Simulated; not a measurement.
# P2 (triplet): the correlation ladder at distance P1–P2 = 5.496 Å, 6-31G, part 2 of 2

Gaussian basis; 6-31G, core rule «outside noble gas», up to 10 orbitals frozen. The steps go on from the part before.

### 7 CCSDT(Q) on UHF

Contents of in.yaml:

```yaml
crystal:
  periodic: [false, false, false]
  atoms:
    - {symbol: P, position_ang: [0.000000, 0.000000, 0.000000]}
    - {symbol: P, position_ang: [0.000000, 0.000000, 5.496000]}
basis:
  gaussian: {orbitals: 6-31G}
magnetization: {spin_polarized: true, initial_magnetization: 2}
correlation: {method: ccsdt_q, electrons: outside_noble_gas}
```

On the command line:

```
dft run in.yaml --threads 1 --pin off --events-out ev --progress --plain --max-ram 2393MiB
```

The log of the run:

```text
Functional definition: HF
  name "HF"
  cite "Fock, Z. Phys. 61, 126 (1930) doi:10.1007/BF01340294"
  parent pbe
  exchange = exact_x
  correlation = 0
468 factors; integrals over basis functions are off by at most 3.2e-8 eV
mean field evaluation 1: about -18530.4203 eV, gradient 2.7e0 eV
mean field evaluation 2: about -18530.4208 eV, gradient 2.7e0 eV
mean field evaluation 4: about -18530.5375 eV, gradient 1.6e-1 eV
mean field evaluation 8: about -18530.5375 eV, gradient 1.0e-2 eV
mean field evaluation 16: about -18538.6959 eV, gradient 4.3e-1 eV
mean field evaluation 32: about -18538.4201 eV, gradient 4.1e0 eV
mean field evaluation 64: about -18531.1701 eV, gradient 5.8e-2 eV
mean field evaluation 96: about -18530.4203 eV, gradient 2.7e0 eV
mean field evaluation 128: about -18536.1515 eV, gradient 2.1e-2 eV
mean field evaluation 160: about -18538.6984 eV, gradient 2.7e-1 eV
mean field evaluation 192: about -18539.9544 eV, gradient 3.6e-2 eV
mean field evaluation 224: about -18539.9584 eV, gradient 4.4e-5 eV
mean field evaluation 256: about -18539.9148 eV, gradient 1.4e0 eV
mean field evaluation 288: about -18539.9592 eV, gradient 3.3e-2 eV
mean field evaluation 320: about -18539.9544 eV, gradient 2.9e-2 eV
mean field evaluation 352: about -18538.6883 eV, gradient 7.4e-1 eV
mean field evaluation 384: about -18538.6994 eV, gradient 2.2e-4 eV
mean field evaluation 416: about -18538.6995 eV, gradient 1.5e-3 eV
mean field evaluation 448: about -18538.6945 eV, gradient 4.8e-2 eV
mean field evaluation 480: about -18538.6994 eV, gradient 5.1e-4 eV
mean field evaluation 512: about -18538.6994 eV, gradient 4.6e-4 eV
mean field evaluation 544: about -18538.6783 eV, gradient 7.3e-4 eV
mean field evaluation 576: about -18538.6764 eV, gradient 4.4e-4 eV
mean field evaluation 608: about -18537.4183 eV, gradient 3.6e-3 eV
mean field evaluation 640: about -18537.2815 eV, gradient 2.6e0 eV
mean field evaluation 672: about -18538.6746 eV, gradient 3.3e-1 eV
mean field evaluation 704: about -18536.1510 eV, gradient 2.8e-1 eV
mean field evaluation 736: about -18536.1196 eV, gradient 1.1e0 eV
mean field evaluation 768: about -18534.3674 eV, gradient 5.9e-4 eV
mean field evaluation 800: about -18534.3258 eV, gradient 3.0e-3 eV
mean field evaluation 832: about -18534.1654 eV, gradient 2.5e-2 eV
mean field evaluation 864: about -18534.1350 eV, gradient 2.5e-2 eV
mean field evaluation 896: about -18539.9520 eV, gradient 3.5e-1 eV
mean field evaluation 928: about -18538.6995 eV, gradient 6.1e-3 eV
mean field evaluation 960: about -18538.6993 eV, gradient 1.1e-2 eV
mean field evaluation 992: about -18538.6557 eV, gradient 9.6e-1 eV
mean field evaluation 1024: about -18538.6771 eV, gradient 5.7e-2 eV
mean field evaluation 1056: about -18537.4139 eV, gradient 3.7e-1 eV
mean field evaluation 1088: about -18537.4164 eV, gradient 5.1e-4 eV
mean field evaluation 1120: about -18536.1787 eV, gradient 1.8e-1 eV
mean field evaluation 1152: about -18536.1293 eV, gradient 5.2e-1 eV
mean field evaluation 1184: about -18539.9584 eV, gradient 2.8e-4 eV
mean field evaluation 1216: about -18539.9595 eV, gradient 4.4e-3 eV
mean field evaluation 1248: about -18538.6764 eV, gradient 4.1e-5 eV
mean field evaluation 1280: about -18538.6994 eV, gradient 3.0e-4 eV
mean field evaluation 1312: about -18538.6987 eV, gradient 1.9e-1 eV
mean field evaluation 1344: about -18538.6894 eV, gradient 5.6e-1 eV
mean field evaluation 1376: about -18538.6995 eV, gradient 1.8e-4 eV
mean field evaluation 1408: about -18538.6764 eV, gradient 2.5e-3 eV
mean field evaluation 1440: about -18537.4165 eV, gradient 9.7e-3 eV
mean field evaluation 1472: about -18537.4153 eV, gradient 6.2e-2 eV
mean field evaluation 1504: about -18537.4170 eV, gradient 3.3e-2 eV
mean field evaluation 1536: about -18537.4156 eV, gradient 2.6e-1 eV
mean field evaluation 1568: about -18537.4124 eV, gradient 5.1e-1 eV
mean field evaluation 1600: about -18537.2616 eV, gradient 2.7e0 eV
mean field evaluation 1632: about -18537.4182 eV, gradient 7.3e-4 eV
mean field -18539.95950637 eV, -681.3309450231 hartree, gradient 9.2e-11 eV, S^2 3.999773; 29 other end points of the search recorded, 0 dependent functions left out
determinant -18539.95950637 eV, -681.3309450231 hartree, with singles and doubles -18540.61389005 eV, -681.3549931800 hartree
determinant -18539.95838679 eV, -681.3309038792 hartree, with singles and doubles -18540.64191674 eV, -681.3560231418 hartree
determinant -18538.69946789 eV, -681.2846394631 hartree, with singles and doubles -18540.13213649 eV, -681.3372890632 hartree
determinant -18538.69943435 eV, -681.2846382307 hartree, with singles and doubles -18540.13651563 eV, -681.3374499934 hartree
determinant -18538.69935138 eV, -681.2846351815 hartree, with singles and doubles -18540.13495428 eV, -681.3373926149 hartree
determinant -18538.67834272 eV, -681.2838631275 hartree, with singles and doubles -18539.76485237 eV, -681.3237916207 hartree
determinant -18538.67643751 eV, -681.2837931122 hartree, with singles and doubles -18539.83491650 eV, -681.3263664300 hartree
determinant -18538.67642681 eV, -681.2837927191 hartree, with singles and doubles -18539.84104127 eV, -681.3265915112 hartree
determinant -18538.67637172 eV, -681.2837906944 hartree, with singles and doubles -18539.84310866 eV, -681.3266674864 hartree
determinant -18537.41843848 eV, -681.2375625008 hartree, with singles and doubles -18541.32544682 eV, -681.3811424090 hartree
determinant -18537.41828030 eV, -681.2375566877 hartree, with singles and doubles -18541.33212047 eV, -681.3813876609 hartree
determinant -18537.41822388 eV, -681.2375546143 hartree, with singles and doubles -18541.29325308 eV, -681.3799593107 hartree
determinant -18537.41819422 eV, -681.2375535243 hartree, with singles and doubles -18541.29748003 eV, -681.3801146485 hartree
determinant -18537.41765103 eV, -681.2375335623 hartree, with singles and doubles -18541.36147342 eV, -681.3824663621 hartree
determinant -18537.41756286 eV, -681.2375303220 hartree, with singles and doubles -18541.35818630 eV, -681.3823455626 hartree
determinant -18537.41731732 eV, -681.2375212987 hartree, with singles and doubles -18541.25618748 eV, -681.3785971749 hartree
determinant -18537.41642578 eV, -681.2374885354 hartree, with singles and doubles -18541.38610424 eV, -681.3833715281 hartree
determinant -18537.41631326 eV, -681.2374844002 hartree, with singles and doubles -18541.38600268 eV, -681.3833677958 hartree
determinant -18536.15147033 eV, -681.1910022798 hartree, with singles and doubles -18538.16296398 eV, -681.2649233081 hartree
determinant -18530.53754072 eV, -680.9846941721 hartree, with singles and doubles -18536.70515244 eV, -681.2113497223 hartree
determinant -18539.95950637 eV, -681.3309450231 hartree, with singles and doubles -18540.16945406 eV, -681.3386604585 hartree
determinant -18539.95838679 eV, -681.3309038792 hartree, with singles and doubles -18540.16899125 eV, -681.3386434504 hartree
determinant -18538.69946789 eV, -681.2846394631 hartree, with singles and doubles -18540.14356981 eV, -681.3377092300 hartree
determinant -18538.69943435 eV, -681.2846382307 hartree, with singles and doubles -18540.14442960 eV, -681.3377408264 hartree
determinant -18538.69935138 eV, -681.2846351815 hartree, with singles and doubles -18540.14355396 eV, -681.3377086475 hartree
determinant -18538.67643751 eV, -681.2837931122 hartree, with no singles and doubles
determinant -18537.41843848 eV, -681.2375625008 hartree, with singles and doubles -18539.98453956 eV, -681.3318649760 hartree
determinant -18537.41828030 eV, -681.2375566877 hartree, with singles and doubles -18539.98503148 eV, -681.3318830538 hartree
determinant -18537.41822388 eV, -681.2375546143 hartree, with singles and doubles -18539.98516702 eV, -681.3318880347 hartree
determinant -18537.41819422 eV, -681.2375535243 hartree, with singles and doubles -18539.98519754 eV, -681.3318891563 hartree
determinant -18537.41765103 eV, -681.2375335623 hartree, with singles and doubles -18539.98528799 eV, -681.3318924802 hartree
determinant -18537.41756286 eV, -681.2375303220 hartree, with singles and doubles -18539.98534371 eV, -681.3318945279 hartree
determinant -18537.41731732 eV, -681.2375212987 hartree, with singles and doubles -18539.98510903 eV, -681.3318859035 hartree
determinant -18537.41642578 eV, -681.2374885354 hartree, with singles and doubles -18539.98488144 eV, -681.3318775399 hartree
determinant -18537.41631326 eV, -681.2374844002 hartree, with singles and doubles -18539.98496904 eV, -681.3318807589 hartree
determinant -18536.15147033 eV, -681.1910022798 hartree, with singles and doubles -18538.18544102 eV, -681.2657493242 hartree
determinant -18530.53754072 eV, -680.9846941721 hartree, with singles and doubles -18539.96885260 eV, -681.3312884907 hartree
determinant -18538.67834272 eV, -681.2838631275 hartree, with no singles and doubles
determinant -18538.67642681 eV, -681.2837927191 hartree, with no singles and doubles
determinant -18538.67637172 eV, -681.2837906944 hartree, with no singles and doubles
determinant -18531.17110451 eV, -681.0079772118 hartree, with singles and doubles -18537.66393244 eV, -681.2465842374 hartree
10 core orbitals not correlated: weight in the atoms' cores, before any rotation towards them, 1.000 or more for the frozen orbitals, at most 0.000 for the correlated occupied ones
[... 1 line left out ...]
second order -0.69036380 eV of doubles, -0.00000000 eV of singles
[... 326 lines left out ...]
the amplitudes didn't converge, or were refused; trying again from the screening CCSD amplitudes
[... 324 lines left out ...]
Error: not converged in 300 cycles: update norm 9.565e-5, energy change -9.912e-7 eV, smallest ratio of the change in the update to the step in singles and doubles: 3.5e-4
```

It took 32 s on 1 thread of Arm Neoverse V1, shared host.

The run did not converge; it gives no energy for the table.

### 8 CISDTQ

Contents of in.yaml:

```yaml
crystal:
  periodic: [false, false, false]
  atoms:
    - {symbol: P, position_ang: [0.000000, 0.000000, 0.000000]}
    - {symbol: P, position_ang: [0.000000, 0.000000, 5.496000]}
basis:
  gaussian: {orbitals: 6-31G}
magnetization: {spin_polarized: false, initial_magnetization: 2}
correlation: {active_space: {ras: {orbitals: [4, 2, 10], electrons: 10, max_holes: 4, max_particles: 4}, fixed_orbitals: true}}
```

The command is unchanged.

The log of the run (excerpt; [...] marks lines left out):

```text
Functional definition: HF
  name "HF"
  cite "Fock, Z. Phys. 61, 126 (1930) doi:10.1007/BF01340294"
  parent pbe
[...]
280 factors; integrals over basis functions are off by at most 3.3e-4 eV
[...]
mean field -18536.17950361 eV, -681.1920324839 hartree, gradient 1.1e-9 eV, S^2 2.000000; 32 other end points of the search recorded, 0 dependent functions left out
reference -18536.17950361 eV, -681.1920324839 hartree; 16, 14 occupied and 10, 12 virtual orbitals, 280 factors
state -18542.08903602 eV, -681.4092037946 hartree
Total energy: -18542.08903602 eV, -681.4092037946 hartree
```

Run time: 8.5 s. Hardware: 1 thread of Arm Neoverse V1, shared host.

From the report: 327,510 determinants.

### 9 CASSCF and MRCISD+Q, 4 electrons in 4 orbitals

Contents of in.yaml:

```yaml
crystal:
  periodic: [false, false, false]
  atoms:
    - {symbol: P, position_ang: [0.000000, 0.000000, 0.000000]}
    - {symbol: P, position_ang: [0.000000, 0.000000, 5.496000]}
basis:
  gaussian: {orbitals: 6-31G}
magnetization: {spin_polarized: false, initial_magnetization: 2}
correlation: {method: fic_mrcisd_q, electrons: outside_noble_gas, active_space: {window: {electrons: 4, orbitals: 4}}}
```

Launched as before.

The log of the run (excerpt; [...] marks lines left out):

```text
Functional definition: HF
  name "HF"
  cite "Fock, Z. Phys. 61, 126 (1930) doi:10.1007/BF01340294"
  parent pbe
[...]
280 factors; integrals over basis functions are off by at most 3.3e-4 eV
[...]
mean field -18536.17950361 eV, -681.1920324839 hartree, gradient 1.2e-6 eV, S^2 2.000000; 37 other end points of the search recorded, 0 dependent functions left out
[...]
contracted CI cycle 299: correlation 1.72129017 eV, 0.0632562468 hartree, residual 5.51e0 eV
contracted CI cycle 300: correlation -5.21299377 eV, -0.1915739876 hartree, residual 7.94e-1 eV
state -18536.07760466 eV, -681.1882877665 hartree; corrected -18548.82492985 eV, -681.6567433269 hartree
state -18538.69613565 eV, -681.2845170057 hartree; corrected -18540.20624447 eV, -681.3400124811 hartree
[...]
Total energy: -18540.20624447 eV, -681.3400124811 hartree
```

It took 13 s on 1 thread of Arm Neoverse V1, shared host.

From the report: 20 determinants; active occupations 1.03, 1.00, 1.00, 0.97.

### 10 CASSCF and NEVPT2, 4 electrons in 4 orbitals

Contents of in.yaml:

```yaml
crystal:
  periodic: [false, false, false]
  atoms:
    - {symbol: P, position_ang: [0.000000, 0.000000, 0.000000]}
    - {symbol: P, position_ang: [0.000000, 0.000000, 5.496000]}
basis:
  gaussian: {orbitals: 6-31G}
magnetization: {spin_polarized: false, initial_magnetization: 2}
correlation: {method: sc_nevpt2, electrons: outside_noble_gas, active_space: {window: {electrons: 4, orbitals: 4}}}
```

Launched as before.

The log of the run (excerpt; [...] marks lines left out):

```text
Functional definition: HF
  name "HF"
  cite "Fock, Z. Phys. 61, 126 (1930) doi:10.1007/BF01340294"
  parent pbe
[...]
280 factors; integrals over basis functions are off by at most 3.3e-4 eV
[...]
mean field -18536.17950361 eV, -681.1920324839 hartree, gradient 1.2e-6 eV, S^2 2.000000; 37 other end points of the search recorded, 0 dependent functions left out
reference -18536.14796679 eV, -681.1908735272 hartree; 16, 14 occupied and 10, 12 virtual orbitals, 280 factors
[...]
state -18536.07760466 eV, -681.1882877665 hartree; corrected -18540.24893998 eV, -681.3415815121 hartree
state -18536.07760466 eV, -681.1882877665 hartree; corrected -18540.24893998 eV, -681.3415815121 hartree
the orbitals are reached from a further start. From the first start the search ends at -18538.69613564 eV, -681.2845170051 hartree
WARN: the results are in doubt because another end's mean lies 2.619 eV lower, and its corrected mean 0.692 eV higher
Total energy: -18540.24893998 eV, -681.3415815121 hartree
In doubt: another end's mean lies 2.619 eV lower, and its corrected mean 0.692 eV higher
```

It took 8.5 s on 1 thread of Arm Neoverse V1, shared host.

From the report: 8 determinants; active occupations 1.00, 1.00, 1.00, 1.00. Mind the lines of doubt at the end of the log.

### 11 CASSCF and MRCISD+Q, 10 electrons in 8 orbitals

Contents of in.yaml:

```yaml
crystal:
  periodic: [false, false, false]
  atoms:
    - {symbol: P, position_ang: [0.000000, 0.000000, 0.000000]}
    - {symbol: P, position_ang: [0.000000, 0.000000, 5.496000]}
basis:
  gaussian: {orbitals: 6-31G}
magnetization: {spin_polarized: false, initial_magnetization: 2}
correlation: {method: fic_mrcisd_q, electrons: outside_noble_gas, active_space: {window: {electrons: 10, orbitals: 8}, shells: [{species: P, l: s, shell: 3}, {species: P, l: p, shell: 3}]}}
```

Launched as before.

The log of the run (excerpt; [...] marks lines left out):

```text
Functional definition: HF
  name "HF"
  cite "Fock, Z. Phys. 61, 126 (1930) doi:10.1007/BF01340294"
  parent pbe
[...]
468 factors; integrals over basis functions are off by at most 3.2e-8 eV
[...]
mean field -18536.17951343 eV, -681.1920328446 hartree, gradient 1.1e-6 eV, S^2 2.000000; 37 other end points of the search recorded, 0 dependent functions left out
[...]
contracted CI cycle   4: correlation -0.85181866 eV, -0.0313037586 hartree, residual 1.08e-2 eV
contracted CI cycle   5: correlation -0.85182168 eV, -0.0313038695 hartree, residual 3.06e-3 eV
contracted CI cycle   6: correlation -0.85182194 eV, -0.0313038790 hartree, residual 4.54e-4 eV
state -18541.23789229 eV, -681.3779248393 hartree; corrected -18542.10961379 eV, -681.4099600134 hartree
Total energy: -18542.10961379 eV, -681.4099600134 hartree
Checks for a lower state left out: starts, orbital_swaps
```

Wall time 5.5 s (1 thread of Arm Neoverse V1, shared host).

From the report: 396 determinants; active occupations 2.00, 2.00, 1.02, 1.00, 1.00, 1.00, 1.00, 0.98.

### 12 CASSCF and NEVPT2, 10 electrons in 8 orbitals

Contents of in.yaml:

```yaml
crystal:
  periodic: [false, false, false]
  atoms:
    - {symbol: P, position_ang: [0.000000, 0.000000, 0.000000]}
    - {symbol: P, position_ang: [0.000000, 0.000000, 5.496000]}
basis:
  gaussian: {orbitals: 6-31G}
magnetization: {spin_polarized: false, initial_magnetization: 2}
correlation: {method: sc_nevpt2, electrons: outside_noble_gas, active_space: {window: {electrons: 10, orbitals: 8}, shells: [{species: P, l: s, shell: 3}, {species: P, l: p, shell: 3}]}}
```

Launched as before.

The log of the run (excerpt; [...] marks lines left out):

```text
Functional definition: HF
  name "HF"
  cite "Fock, Z. Phys. 61, 126 (1930) doi:10.1007/BF01340294"
  parent pbe
[...]
468 factors; integrals over basis functions are off by at most 3.2e-8 eV
[...]
mean field -18536.17951343 eV, -681.1920328446 hartree, gradient 1.1e-6 eV, S^2 2.000000; 37 other end points of the search recorded, 0 dependent functions left out
reference -18536.17951343 eV, -681.1920328446 hartree; 16, 14 occupied and 10, 12 virtual orbitals, 468 factors
state -18541.23789229 eV, -681.3779248393 hartree
state -18541.23789229 eV, -681.3779248393 hartree; corrected -18541.79086089 eV, -681.3982460606 hartree
Total energy: -18541.79086089 eV, -681.3982460606 hartree
Checks for a lower state left out: starts, orbital_swaps
```

Run time: 4.5 s. Hardware: 1 thread of Arm Neoverse V1, shared host.

From the report: 396 determinants; active occupations 2.00, 2.00, 1.02, 1.00, 1.00, 1.00, 1.00, 0.98.

### 13 Full CI

Contents of in.yaml:

```yaml
crystal:
  periodic: [false, false, false]
  atoms:
    - {symbol: P, position_ang: [0.000000, 0.000000, 0.000000]}
    - {symbol: P, position_ang: [0.000000, 0.000000, 5.496000]}
basis:
  gaussian: {orbitals: 6-31G}
magnetization: {spin_polarized: false, initial_magnetization: 2}
correlation: {method: fci, electrons: outside_noble_gas}
```

The command is unchanged.

The log of the run (excerpt; [...] marks lines left out):

```text
Functional definition: HF
  name "HF"
  cite "Fock, Z. Phys. 61, 126 (1930) doi:10.1007/BF01340294"
  parent pbe
[...]
468 factors; integrals over basis functions are off by at most 3.2e-8 eV
[...]
mean field -18536.17951343 eV, -681.1920328446 hartree, gradient 1.2e-9 eV, S^2 2.000000; 37 other end points of the search recorded, 0 dependent functions left out
[...]
reference -18536.14798671 eV, -681.1908742591 hartree; 6, 4 occupied and 10, 12 virtual orbitals, 468 factors
state -18542.10622265 eV, -681.4098353916 hartree
10 core orbitals not correlated: weight in the atoms' cores, before any rotation towards them, 1.000 or more for the frozen orbitals, at most 0.000 for the correlated occupied ones
state -18542.10621185 eV, -681.4098349946 hartree
Total energy: -18542.10622265 eV, -681.4098353916 hartree
```

It took 2.1 min on 1 thread of Arm Neoverse V1, shared host; peak memory 0.37 GiB.

From the report: 2,388,528 determinants, symmetry B1u.

### 14 How many determinants matter

Natural occupations of the FCI state about the gap (report; correlated orbitals 1 to 10): 1.987, 1.986, 1.023, 1.000, 1.000, 0.994, 0.994, 0.972, 0.007, 0.007. The count of effectively unpaired electrons, Σ n²(2 − n)², is 6.00; a single determinant of this spin has 2.

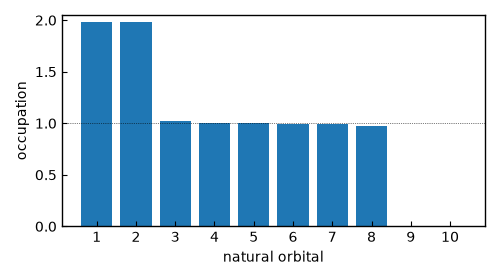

Natural occupations of the FCI state.

### 15 All levels against the top one

The yardstick is full CI for this spin, exact in this basis with these frozen cores. Rows without a time come out of other runs: HF, MP2 and CCSD of CCSD(T), CCSDT of CCSDT(Q), CASSCF and MRCISD of the multireference runs.

Differences are taken before rounding.

| method | energy from the lowest UHF (kcal/mol) | from FCI (kcal/mol) | time |
| --- | --- | --- | --- |
| UHF | 0.00 | +49.50 | 0.54 s |
| BCCD(T) | 37.92 | +87.42 | 15 s |
| CASSCF pair | 29.13 | +78.64 |  |
| MRCISD pair | -1.28 | +48.23 |  |
| MRCISD+Q pair | -5.69 | +43.81 | 13 s |
| CASSCF valence | -29.48 | +20.02 |  |
| NEVPT2 valence | -42.23 | +7.27 | 4.5 s |
| MRCISD valence | -49.12 | +0.38 |  |
| MRCISD+Q valence | -49.58 | -0.08 | 5.5 s |
| FCI | -49.50 | 0 | 2.1 min |

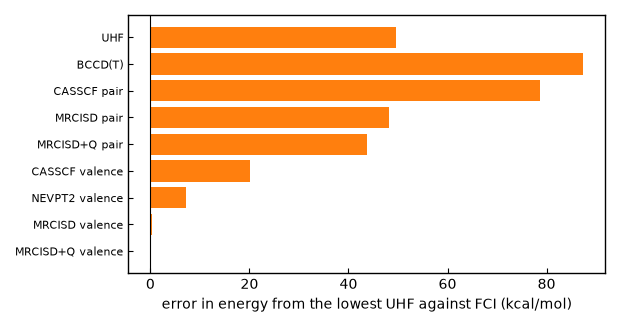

Error of each method against FCI.

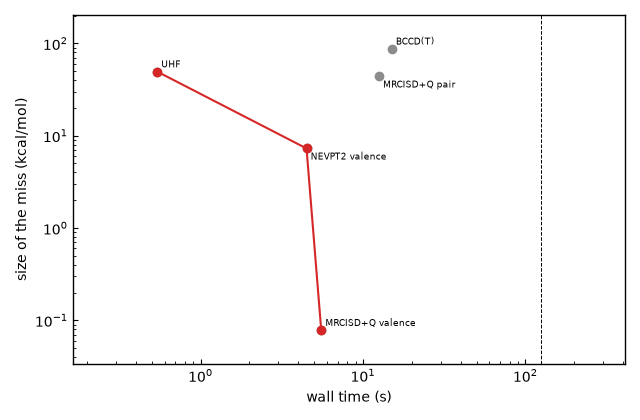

Accuracy for the time spent; red marks the levels that beat every quicker one drawn (of those quicker than the yardstick), and the dashed line is the time of FCI. Times are from a shared host.

Not comparable, so not listed: CISD; CCSDT(Q) on ROHF; CISDTQ; CASSCF and NEVPT2, 4 electrons in 4 orbitals (they don't share determinant, frozen orbitals or solution with the rows shown, or repeat one).

The program flags BCCD(T) as in doubt (see the logs), so those rows may rest on another solution; read them beside their warnings.

### 16 Outcome

What follows sums up all 2 parts.

| quantity | value |
| --- | --- |
| FCI below the UHF energy | -2.1467 eV |
| MRCISD+Q pair from FCI | +43.81 kcal/mol |
| NEVPT2 valence from FCI | +7.27 kcal/mol |
| MRCISD+Q valence from FCI | -0.08 kcal/mol |
| levels within 1 kcal/mol (43 meV) | MRCISD valence, MRCISD+Q valence |
| effectively unpaired electrons | 6.00 |

MRCISD+Q valence falls below full CI: the +Q correction isn't variational, and the cores differ from full CI's. The occupations show strong static correlation (6.0 unpaired electrons where one determinant has 2). Of the multireference levels listed MRCISD+Q valence comes nearest in total energy (-0.08 kcal/mol), which doesn't show that its space is the better one. These misses are within one basis, not against nature.

MRCISD+Q valence reaches 0.08 kcal/mol from the reference in 5.5 s, where FCI took 2.1 min; the quickest level in the cost chart, UHF, takes 0.54 s and misses by 49.50 kcal/mol.
